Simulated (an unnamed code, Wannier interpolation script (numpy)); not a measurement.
# ZrN: Hall response under strain, part 2 of 2

Aim: follow the Hall conductivities of ZrN as the cell is strained.

unnamed code; PBE, plane waves, spinors with spin–orbit coupling; Wannier interpolation.

So far. Step 7 (Berry-phase sums): On the meshes from coarse to fine the spin Hall component z:xy at 300 K reads -74, -108 and -89 (hbar/e) S/cm. The last step changes it by about 22 %, so the sum is not converged. Step 8 (SCF on spinors, the unnamed code): The run, held to time reversal, converged; its Fermi energy lies at 17.51 eV on this program's zero.

The database entry behind the starting cell differs from later determinations by our own check (an axis about 0.5 % long against later determinations), so it need not match the best structure at ambient conditions.

## (9) The Wannier set

Level of this step: PBE plane-wave DFT on spinors with spin-orbit coupling, PAW potentials; Wannier functions (unnamed code).

The Wannier step is made anew for this run.

Trial orbitals: Zr 5s, Zr 4d, N 2s and N 2p (20 spinor functions). The windows are counted from the Fermi energy of the run before: outer to 16.3 eV above it, frozen to 3.0 eV.

input.yaml reads:

```yaml
crystal:
  lattice:
    - [0.0, 2.34742767, 2.208]
    - [2.34742767, 0.0, 2.208]
    - [2.34742767, 2.34742767, 0.0]
  atoms:
    - { symbol: Zr, position: [0.5, 0.5, 0.5] }
    - { symbol: "N", position: [0.0, 0.0, 0.0] }
kpoints:
  mp_grid: { grid: [8, 8, 8] }
scf:
  occupations: { method: fermi_dirac, width: 0.05 }
  n_extra_bands: 13
  max_iter: 120
hamiltonian:
  xc: pbe
magnetization:
  noncollinear: true
  spin_orbit: true
checkpoint:
  read: ck
output:
  wannier:
    kmesh: [5, 5, 5]
    projections:
      - { species: Zr, l: s, shell: 5 }
      - { species: Zr, l: d, shell: 4 }
      - { species: "N", l: s, shell: 2 }
      - { species: "N", l: p, shell: 2 }
    seedname: w
    disentanglement:
      window: [1.1, 33.83]
      frozen_window: [1.1, 20.51]
      conv_tol: 1.0e-07
      mix: 1.0
    minimise: true
    conv_tol: 1.0e-05
    max_iter: 1500
    write_tb: true
```

The run is started by

```bash
$ dft run input.yaml --threads 4 --pin off --max-ram 9216MiB --backend cpu --events-out ev --progress --plain --runs-dir out
```

Numbers of over 12 decimals in the logs are rounded to 6 here.

What it wrote:

```text
[...]
Crystal: 2 atoms, lattice volume = 24.334 Å³
Basis set: ecut = 420 eV, 499 PW (Γ)
Bands: 30, of which v1, the nominal top of the filled ones, is band 17 counted from 1 (16 counted from 0)
Symmetry: 16 space group operations + 16 with time reversal
[...]
k-points: 59 of 512
Projection manifold: j_resolved (fully-relativistic pseudo-atomic orbitals)
[...]
k-point 0: bands = [... 13 lower, 14.7699, 15.0773, 15.0773, 16.9046, 16.9046, 16.9515, 16.9515, 17.5298, ... 9 higher]
  k-point 1: bands = [... 13 lower, 13.9883, 14.2329, 14.2329, 17.3692, 17.3692, 17.4356, 17.4356, 17.8040, ... 9 higher]
  k-point 2: bands = [... 13 lower, 12.8600, 12.9915, 12.9915, 18.1404, 18.1404, 18.5706, 18.5706, 18.6304, ... 9 higher]
  k-point 58: bands = [... 13 lower, 13.9675, 14.1313, 14.1313, 14.2320, 14.2320, 20.8667, 20.8667, 21.9126, ... 9 higher]
[...]
[key lines of the parts left out:]
SCF converged after 2 iterations
Magnetization: |M| = 0.0000 μB,  M = (+0.0000, +0.0000, +0.0000) μB
Free energy (F): -4572.077818 eV
Fermi energy:    17.506339 eV
```

Run time: 5.8 s. Hardware: 4 threads of Intel Xeon Platinum 8488C (Sapphire Rapids), shared host; peak memory 0.53 GiB; 17 s of CPU time.

Read from the output:

```
gauge-invariant spread                         : 19.85 Å²
total spread                                   : 22.48 Å²
line searches of the spread                    : 35
subspace iterations                            : 22
mean miss of frozen states between mesh points : 0.006681 eV
```

## (10) Sums over the zone

The script again builds its own model from the overlaps and sums it.

berry.in reads:

```
seed = w
model = projections
fermi_energy = 17.50634
temperature = 300
threads = 4
electrons = 9
meshes = 30 30 30  65 65 65  95 95 95
reduce_mesh = true
outer_window = 1.1 31.09
frozen_window = 1.1 20.51
subspace_iterations = 15
spread_steps = 150
start = atomic
broadening = 0.1
bands_file = bands.tsv
path = 0 0 0  -0 0.5 0.5  0.25 0.75 0.5  -0 0.5 -0  0 0 0  0.5 0.5 0
check_window = 1.5
```

The run is started by

```bash
$ python berry.py berry.in
```

What it wrote:

```text
Wannier interpolation of Berry-phase quantities

 bands 34, functions 20, k-points 125 (5 5 5), neighbours 12
 states in the outer window: 22 to 24; frozen: 10 to 18
 subspace: Omega_I = 23.4572 A^2 after 15 iterations; least singular value of the projections 2.15e-01; spread descent 150 steps; share on the trial orbitals 0.9959
 total spread 26.4251 A^2
   n      centre (A)                     spread (A^2)
   1    2.3474    2.3476    2.2079     3.0976
   2    2.3471    2.3470    2.2077     3.0482
   3    2.3474    2.3474    2.2080     1.1204
   4    2.3474    2.3474    2.2080     1.1221
   5    2.3474    2.3474    2.2080     1.6395
   6    2.3477    2.3474    2.2079     1.6560
[...]
sums are averaged over 32 operations of the point group (16 with time reversal)
 Fermi level of the model for 9 electrons at 300 K: 17.5162 eV (+10 meV from the typed one)

 bands on the path within 1.5 eV of the Fermi level: miss against the run's own, r.m.s. 42.7 meV, largest 188 meV (336 levels)
 model ready after 16 s

 anomalous Hall conductivity at the Fermi level (S/cm)
   mesh            T = 0: yz          zx          xy    |  T: yz          zx          xy       seconds   points summed
   30   30   30          0.0         0.0         0.0  |         0.0         0.0         0.0       5.9     27000
   65   65   65          0.0         0.0         0.0  |         0.0         0.0         0.0       5.3     24500
   95   95   95          0.0         0.0         0.0  |         0.0         0.0         0.0      14.1     68750
 mesh 30 30 30: spin Hall z:xy x:yz y:zx     -27.2    -158.3    -137.9; orbital    -275.3     362.3     934.2; Nernst   0.000   0.000   0.000
 mesh 65 65 65: spin Hall z:xy x:yz y:zx     -51.0    -232.2    -132.9; orbital    -222.1     443.9    1001.5; Nernst   0.000   0.000   0.000
 mesh 95 95 95: spin Hall z:xy x:yz y:zx     -39.0    -208.9    -140.2; orbital    -190.3     447.6     959.8; Nernst   0.000   0.000   0.000
 largest part removed by the averaging on the shifted mesh 30 30 30 (noise of model and mesh): ahc 23, shc 43, ohc 231

 at the Fermi level, T = 300 K: states below 9.000, density of states 0.658 /eV a cell
[...]
plasma energies xx yy zz (eV):    8.583    8.583    9.219
[...]
spin Hall conductivity ((hbar/e) S/cm); rows current, columns field
   x         0.0        0.0        0.0
             0.0        0.0     -208.9
             0.0      140.2        0.0
   y         0.0        0.0      208.9
             0.0        0.0        0.0
          -140.2        0.0        0.0
   z         0.0      -39.0        0.0
            39.0        0.0        0.0
             0.0        0.0        0.0
 orbital (atom-centred) Hall conductivity ((hbar/e) S/cm); rows current, columns field
   x         0.0        0.0        0.0
             0.0        0.0      447.6
             0.0     -959.8        0.0
   y         0.0        0.0     -447.6
             0.0        0.0        0.0
           959.8        0.0        0.0
   z         0.0     -190.3        0.0
           190.3        0.0        0.0
             0.0        0.0        0.0
[...]
done after 41 s
```

The job ended after 41 s (4 threads; peak memory 0.21 GiB).

The model follows the run's bands within 1.5 eV of the Fermi energy to 43 meV r.m.s. and 188 meV at worst, inside the 50 and 400 meV that were set as limits.

On the meshes from coarse to fine the spin Hall component z:xy at 300 K reads -27, -51 and -39 (hbar/e) S/cm. The last step changes it by about 31 %, so the sum is not converged.

## (11) Trends

| run | spin Hall conductivity ((hbar/e) S/cm) | miss along the path near the Fermi energy, r.m.s. (eV) | core-minutes |
| --- | --- | --- | --- |
| unstrained | -85 | 0.0334 | 2.6 |
| volume strain +0.060 | -89 | 0.0298 | 2.1 |
| axial strain -0.040 | -39 | 0.0427 | 3.3 |

The runs together, line z:xy. The spin Hall conductivity, z:xy by shift of the Fermi energy, zero at the neutral filling; values in (hbar/e) S/cm:

| shift of the Fermi energy (eV) | unstrained | volume strain +0.060 | axial strain -0.040 |
| --- | --- | --- | --- |
| -1.50 | -12.9 | -13.5 | -11.1 |
| -1.25 | -12.1 | -12.8 | -10.6 |
| -1.00 | -11.8 | -12.6 | -10.5 |
| -0.75 | -12.1 | -13 | -9.5 |
| -0.50 | -12 | -13.4 | 47 |
| -0.25 | 2.8 | 10.7 | 17.3 |
| 0.00 | -84.7 | -88.7 | -39.0 |
| 0.25 | -106 | -112 | -116 |
| 0.50 | -97.5 | -97.1 | -160 |
| 0.75 | -83.3 | -77.3 | -118 |
| 1.00 | -55.3 | -65.8 | -120 |
| 1.25 | -87.2 | -96.7 | -121 |
| 1.50 | -92.1 | -115 | -165 |

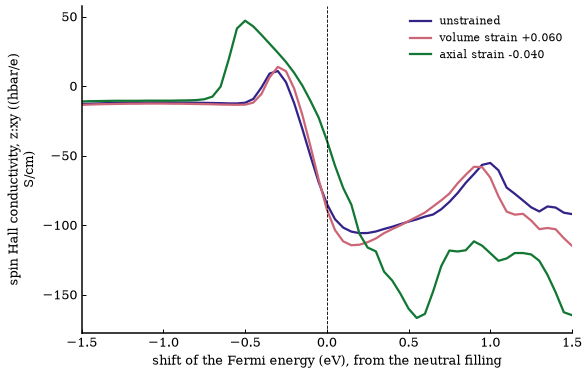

Spin Hall conductivity, z:xy against shift of the Fermi energy.

The three components z:xy, x:yz and y:zx, in (ħ/e) S/cm:

| run | z:xy | x:yz | y:zx |
| --- | --- | --- | --- |
| unstrained | -85 | -85 | -85 |
| volume strain +0.060 | -89 | -89 | -89 |
| axial strain -0.040 | -39 | -209 | -140 |

## (12) Outcome

```json
{
  "spin Hall conductivity z:xy, unstrained": "-85 (hbar/e) S/cm, in doubt",
  "spin Hall conductivity z:xy, volume strain +0.060": "-89 (hbar/e) S/cm, in doubt",
  "spin Hall conductivity z:xy, axial strain -0.040": "-39 (hbar/e) S/cm, in doubt"
}
```

In words: The component that moves most, x:yz, spans -209 to -85 (ħ/e) S/cm over the 3 runs whose values stand, and z:xy spans -89 to -39. Atoms moved with the cell and were not relaxed. In doubt for unstrained: the spin Hall value (not converged in the mesh). In doubt for volume strain +0.060: the spin Hall value (not converged in the mesh). In doubt for axial strain -0.040: the spin Hall value (not converged in the mesh; on the coarsest mesh the averaging over the point group removed a part that isn't small against it). Some of the Wannier steps also ran the program's own minimisation, which adds to their cost and isn't used in the sums. Axial strain changes the main axis by the stated share at fixed volume. Only the intrinsic part is computed; wherever there are carriers, scattering adds side-jump and skew parts of either sign.

[Logs and program files are shortened in this print: banners, set-up blocks, solver, clock and traceback lines can be left out without a mark of their own.]

[Logs are printed without paths, hosts, clocks, repeated set-up lines and the standing remarks that a program may print on its own settings, such as how far it seeks lower states.]

[Hosts, paths, dates, database ids (printed as entryN), source tags and the programs' standing remarks are cut or masked in the printed files.]

[Where a cell is said to come from a database of computed structures, the database is the Materials Project.]

[Lattice constants of own cells that a recipe calls measured were typed without a cited source.]
